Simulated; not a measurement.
The system is Zn (P6_3/mmc), space group P6_3/mmc.

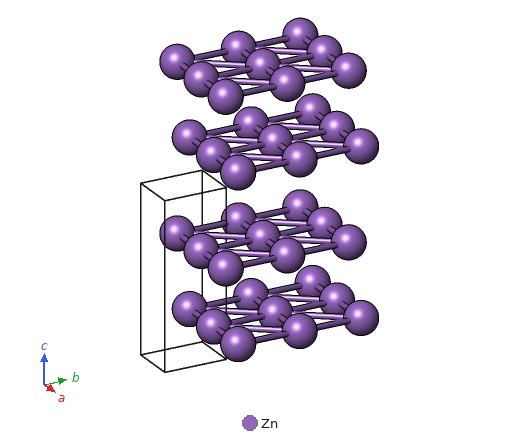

The structure (zinc purple). 3×3×2 cells are drawn.

```xyz
2
Lattice="2.6205 0.0000 0.0000 -1.3102 2.2694 0.0000 0.0000 0.0000 5.2037" Properties=species:S:1:pos:R:3 pbc="T T T"
Zn    0.0000    1.5129    1.3009
Zn    1.3102    0.7565    3.9028
```

Computed with an electronic-structure code: DFT PBE, scalar-relativistic, plane waves, PAW. Settings: cutoff 420 eV, 9×9×4 k-mesh, Methfessel-Paxton occupations, smearing width 0.2 eV, 18×18×8 scattering mesh, 3×3×1 q-mesh. The q mesh has one point along an axis, so branches along it are rough. The resistivity is not converged: the component that moves most changes by 19 % between the two finest meshes at 300 K. Rows over the melting point describe no crystal.

Phonon-limited, linearised Boltzmann equation on a 18x18x8 mesh.

Q: Predict the resistivity against temperature.

Above the Debye range the phonon population grows as T, and so does the scattering: the resistivity is close to linear in T. The resistivity is 10.9 μΩ cm at 300 K (along x), going as T^1.0 above 200 K; 13.0 μΩ cm at 300 K (along z), going as T^1.0 above 200 K.

Resistivity against temperature; values in μΩ cm:

```csv
temperature (K),along x,along z
20,0.233,0.292
50,1.33,1.74
80,2.52,3.18
100,3.32,4.12
150,5.26,6.40
200,7.16,8.63
273,9.88,11.8
300,10.9,13.0
400,14.6,17.4
500,18.2,21.7
600,21.9,26
800,29.1,34.6
```

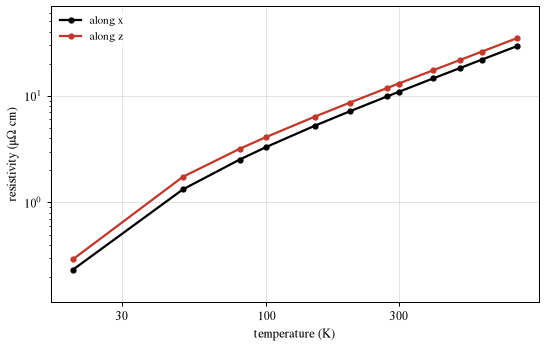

Resistivity, plotted against temperature.

Run time: 67 s on 4 threads of Arm Neoverse V2, shared host (DFPT phonons and electron-phonon coupling, PBE, Zn, 2 atoms, k-mesh 9×9×4, cutoff 420 eV, q-mesh 3×3×1, dense mesh 18×18×8).

[Logs are printed without paths, hosts, clocks, repeated set-up lines and the standing remarks that a program may print on its own settings, such as how far it seeks lower states.]

[Hosts, paths, dates, database ids (printed as entryN), source tags and the programs' standing remarks are cut or masked in the printed files.]
